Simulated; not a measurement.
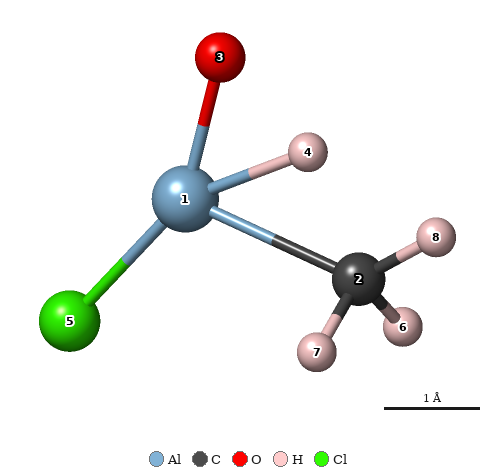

Figure 1. The input geometry (ball-and-stick view, seen at a tilt; atoms are numbered from 1 in the order of the input). Sticks mark near contacts. Bond lengths as drawn: Al–C 2.23 Å, Al–Cl 2.02 Å, Al–H 1.63 Å, Al–O 1.61 Å and C–H 1.09 Å.

Geometry relaxation, with input and output: CH4AlClO

System: CH4AlClO.
Method: RKS PBE0-D4/def2-SVP.

The input holds or restrains some coordinates. Figures and captions count atoms from 1; the log counts them from 0 in places.

Output
```
Functional definition: PBE0
  name "PBE0"
  cite "Adamo & Barone, J. Chem. Phys. 110, 6158 (1999) doi:10.1063/1.478522"
  cite "Perdew, Burke & Ernzerhof, Phys. Rev. Lett. 77, 3865 (1996) doi:10.1103/PhysRevLett.77.3865"
  parent pbe
  parameter a = 0.25
  parameter kappa = 0.804
  parameter beta = 0.06672455060314922
  exchange = (1 - a)*pbe_x(kappa = kappa, mu = beta*pi^2/3) + a*exact_x
  correlation = pbe_c(beta = beta)
862 factors; integrals over basis functions are off by at most 3.9e-4 eV
mean field evaluation 1: about -22241.1101 eV, gradient 6.6e1 eV
mean field evaluation 2: about -22185.5801 eV, gradient 1.6e2 eV
mean field evaluation 4: about -22250.0477 eV, gradient 1.0e1 eV
mean field evaluation 8: about -22250.3047 eV, gradient 1.8e-1 eV
mean field evaluation 16: about -22250.3048 eV, gradient 9.8e-6 eV
mean field -22250.30477383 eV, -817.6836186398 hartree, gradient 9.8e-6 eV, S^2 0.000000; 0 other end points of the search recorded, 0 dependent functions left out
the calculation of the forces begins
reference -22250.30480163 eV, -817.6836196616 hartree; 24, 24 occupied and 60, 60 virtual orbitals, 862 factors
relax step   1: F+E_penalty+E_count = -22250.42803305 eV  Δ(F+E_penalty+E_count) = +0.000e0 eV  max|allowed force component| = 1.004e0 eV/Å  Δτ_max = 0.0000 Å  (27 SCF iters, accepted)
  distance C 1 - H 3 held at 1.441407 Å   reaction = -1.9710e-1 eV/Å
  distance Al 0 - C 1 held at 2.226072 Å   reaction = +9.5755e-1 eV/Å
  distance O 2 - H 3 held at 1.411088 Å   reaction = +5.4148e-1 eV/Å
these checks for a lower state are left out or cut short: starts, cluster_reference, orbital_swaps, neighbouring_geometries, increment
862 factors; integrals over basis functions are off by at most 6.8e-4 eV
mean field -22250.42054607 eV, -817.6878731914 hartree, gradient 1.3e-5 eV, S^2 0.000000; 0 other end points of the search recorded, 0 dependent functions left out
the calculation of the forces begins
reference -22250.42057385 eV, -817.6878742121 hartree; 24, 24 occupied and 60, 60 virtual orbitals, 862 factors
relax step   2: F+E_penalty+E_count = -22250.54253394 eV  Δ(F+E_penalty+E_count) = -1.145e-1 eV  max|allowed force component| = 8.367e-1 eV/Å  Δτ_max = 0.0669 Å  (30 SCF iters, accepted)
  distance C 1 - H 3 held at 1.441407 Å   reaction = -1.5182e-1 eV/Å
  distance Al 0 - C 1 held at 2.226072 Å   reaction = +8.3868e-1 eV/Å
  distance O 2 - H 3 held at 1.411088 Å   reaction = +9.6567e-1 eV/Å
these checks for a lower state are left out or cut short: starts, cluster_reference, orbital_swaps, neighbouring_geometries, increment
862 factors; integrals over basis functions are off by at most 8.6e-4 eV
mean field -22250.43796618 eV, -817.6885133684 hartree, gradient 1.4e-5 eV, S^2 0.000000; 0 other end points of the search recorded, 0 dependent functions left out
the calculation of the forces begins
reference -22250.43799392 eV, -817.6885143881 hartree; 24, 24 occupied and 60, 60 virtual orbitals, 862 factors
relax step   3: F+E_penalty+E_count = -22250.55972972 eV  Δ(F+E_penalty+E_count) = -1.720e-2 eV  max|allowed force component| = 1.362e-1 eV/Å  Δτ_max = 0.0233 Å  (30 SCF iters, accepted)
  distance C 1 - H 3 held at 1.441407 Å   reaction = -1.4266e-1 eV/Å
  distance Al 0 - C 1 held at 2.226072 Å   reaction = +9.0137e-1 eV/Å
  distance O 2 - H 3 held at 1.411088 Å   reaction = +1.2879e0 eV/Å
these checks for a lower state are left out or cut short: starts, cluster_reference, orbital_swaps, neighbouring_geometries, increment
862 factors; integrals over basis functions are off by at most 8.9e-4 eV
mean field evaluation 32: about -22250.4382 eV, gradient 4.6e-1 eV
mean field -22250.43876516 eV, -817.6885427306 hartree, gradient 9.6e-6 eV, S^2 0.000000; 0 other end points of the search recorded, 0 dependent functions left out
the calculation of the forces begins
reference -22250.43879293 eV, -817.6885437512 hartree; 24, 24 occupied and 60, 60 virtual orbitals, 862 factors
relax step   4: F+E_penalty+E_count = -22250.56040035 eV  Δ(F+E_penalty+E_count) = -6.706e-4 eV  max|allowed force component| = 1.036e-2 eV/Å  Δτ_max = 0.0085 Å  (25 SCF iters, accepted)
  distance C 1 - H 3 held at 1.441407 Å   reaction = -1.2699e-1 eV/Å
  distance Al 0 - C 1 held at 2.226072 Å   reaction = +8.8703e-1 eV/Å
  distance O 2 - H 3 held at 1.411088 Å   reaction = +1.3612e0 eV/Å
```

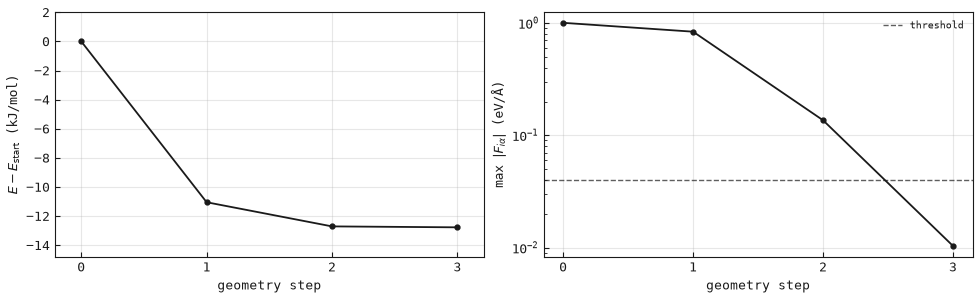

Figure 2. Progress of the restrained relaxation, step by step (the first geometry is step 0 here and step 1 in the log).

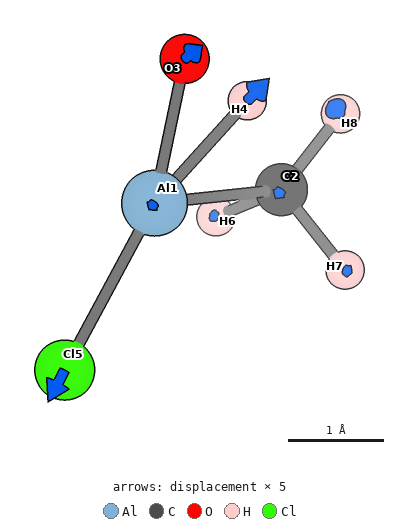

Figure 3. The starting structure with the displacements as blue arrows, magnified 5 times (ball-and-stick view, seen at a tilt). The two geometries are laid on each other by the best rigid fit. The energy falls by 12.8 kJ/mol in 3 geometry steps. The largest force component left free by the constraints goes from 1 to 0.01 eV/Å. The largest moves after the best rigid fit, 0.079 Å, are those of H4 and Cl5. Largest moves by element: Cl 0.079 Å, H 0.079 Å, O 0.061 Å, C 0.026 Å, Al 0.022 Å. Distances before and after: Al1–H4 1.632 → 1.732 Å, Al1–Cl5 2.019 → 2.077 Å, Al1–O3 1.609 → 1.652 Å, C2–H6 1.093 → 1.101 Å. Among the angles that change: Al1–C2–H8 133.3° → 129.8°, O3–Al1–Cl5 150.8° → 153.5°, O3–Al1–H4 51.6° → 49.2°. (Atoms are counted from 1 in the order of the input.)

```
862 factors; integrals over basis functions are off by at most 8.9e-4 eV
mean field -22250.43876516 eV, -817.6885427306 hartree, gradient 9.6e-6 eV, S^2 0.000000; 1 other end points of the search recorded, 0 dependent functions left out
the calculation of the forces begins
reference -22250.43879293 eV, -817.6885437512 hartree; 24, 24 occupied and 60, 60 virtual orbitals, 862 factors
Total energy: -22250.56042812 eV, -817.6930137618 hartree
Atom 0 at    -0.820945     1.007729    -0.148529 Å, force     0.574428    -0.655929     0.147005 eV/Å
Atom 1 at     0.618293    -0.652541     0.208534 Å, force    -0.489514     0.653092    -0.040447 eV/Å
Atom 2 at    -1.343019     0.244023    -1.516638 Å, force     0.983801    -0.703082     0.637122 eV/Å
Atom 3 at    -0.327454    -0.489206    -0.866891 Å, force    -1.058355     0.719436    -0.719143 eV/Å
Atom 4 at    -0.834247     2.555686     1.236921 Å, force    -0.007682     0.000378    -0.009218 eV/Å
Atom 5 at     0.327096    -0.986822     1.216751 Å, force     0.000835    -0.003260    -0.005339 eV/Å
Atom 6 at     1.576661    -0.111455     0.251263 Å, force    -0.002532    -0.004585    -0.003607 eV/Å
Atom 7 at     0.803514    -1.567414    -0.381310 Å, force    -0.000982    -0.006049    -0.006374 eV/Å
Dipole moment:     0.417695    -0.086010     0.462863 e Å
```

Trajectory as extended XYZ (Å, eV, eV/Å), 4 frames, from step=1 to step=4
```
8
Properties=species:S:1:pos:R:3:forces:R:3 step=1 energy=-22250.42803
Al   -0.8158    0.9893   -0.1592    0.7043  -0.0138   0.8992
C     0.6217   -0.6733    0.1940   -0.7090   0.9468  -0.0512
O    -1.3697    0.2973   -1.5021    0.4382  -1.2794  -0.5930
H    -0.3528   -0.4207   -0.8376   -0.4572  -0.3939  -0.9480
Cl   -0.8348    2.4974    1.1831    0.0455   0.8560   0.8342
H     0.3403   -0.9767    1.2057   -0.2090  -0.0839   0.2755
H     1.5620   -0.1204    0.2622    0.2554   0.2401  -0.0804
H     0.8490   -1.5929   -0.3460   -0.0682  -0.2719  -0.3363
8
Properties=species:S:1:pos:R:3:forces:R:3 step=2 energy=-22250.54253
Al   -0.8188    0.9938   -0.1586    0.7120   0.0569   0.9720
C     0.6211   -0.6653    0.2006   -0.5864   0.8393   0.0054
O    -1.3506    0.2611   -1.5107    0.6537  -1.0346  -0.0913
H    -0.3350   -0.4716   -0.8606   -0.8078   0.3608  -0.7193
Cl   -0.8292    2.5430    1.2317    0.0160  -0.0720  -0.0444
H     0.3227   -0.9749    1.2141   -0.0216  -0.0446   0.0028
H     1.5664   -0.1034    0.2534    0.0318  -0.0070  -0.0383
H     0.8234   -1.5826   -0.3697    0.0023  -0.0988  -0.0869
8
Properties=species:S:1:pos:R:3:forces:R:3 step=3 energy=-22250.55973
Al   -0.8211    1.0051   -0.1515    0.6064  -0.5563   0.2813
C     0.6184   -0.6546    0.2069   -0.5079   0.7110  -0.0133
O    -1.3436    0.2447   -1.5163    0.9191  -0.7514   0.5072
H    -0.3279   -0.4893   -0.8677   -1.0225   0.6909  -0.6955
Cl   -0.8283    2.5501    1.2393   -0.0082  -0.0175  -0.0266
H     0.3230   -0.9812    1.2172    0.0127  -0.0138  -0.0318
H     1.5727   -0.1052    0.2517   -0.0133  -0.0327  -0.0114
H     0.8067   -1.5696   -0.3795    0.0137  -0.0302  -0.0099
8
Properties=species:S:1:pos:R:3:forces:R:3 step=4 energy=-22250.56040
Al   -0.8209    1.0077   -0.1485    0.5744  -0.6559   0.1470
C     0.6183   -0.6525    0.2085   -0.4895   0.6531  -0.0404
O    -1.3430    0.2440   -1.5166    0.9838  -0.7031   0.6371
H    -0.3275   -0.4892   -0.8669   -1.0584   0.7194  -0.7191
Cl   -0.8342    2.5557    1.2369   -0.0077   0.0004  -0.0092
H     0.3271   -0.9868    1.2168    0.0008  -0.0033  -0.0053
H     1.5767   -0.1115    0.2513   -0.0025  -0.0046  -0.0036
H     0.8035   -1.5674   -0.3813   -0.0010  -0.0060  -0.0064
```

This output came from the following input.

Input
```yaml
crystal:
  periodic: [false, false, false]
  atoms:
    - {symbol: Al, position_ang: [-0.815800, 0.989300, -0.159200]}
    - {symbol: C, position_ang: [0.621700, -0.673300, 0.194000]}
    - {symbol: O, position_ang: [-1.369700, 0.297300, -1.502100]}
    - {symbol: H, position_ang: [-0.352800, -0.420700, -0.837600]}
    - {symbol: Cl, position_ang: [-0.834800, 2.497400, 1.183100]}
    - {symbol: H, position_ang: [0.340300, -0.976700, 1.205700]}
    - {symbol: H, position_ang: [1.562000, -0.120400, 0.262200]}
    - {symbol: H, position_ang: [0.849000, -1.592900, -0.346000]}
basis:
  gaussian: {orbitals: def2-SVP}
hamiltonian: {xc: pbe0, dispersion: d4}
relax: {f_tol: 0.04, max_steps: 150, escape_saddle: false, constraints: [{distance: [1, 3]}, {distance: [0, 1]}, {distance: [2, 3]}]}
```

Launched with:
```bash
dft run in.yaml --threads 4 --pin off --events-out ev --progress --plain --max-ram 9574MiB
```

Key numbers

| quantity | value |
| --- | --- |
| outcome | converged under the restraints of the input |
| total energy | −22250.5604 eV |
| mean-field energy | −22250.4388 eV |
| dispersion energy | −0.1216 eV |
| SCF solution under orbital rotations | stable |
| largest force (length of the vector) at the end, held atoms and coordinates included | 1.468 eV/Å |
| dipole moment | 3.02 D |
| hardware | 4 threads of Arm Neoverse V1, 23 GiB of memory available, shared host |
| wall time | 6 s (CPU time 20 s) |
| peak memory | 0.17 GiB |
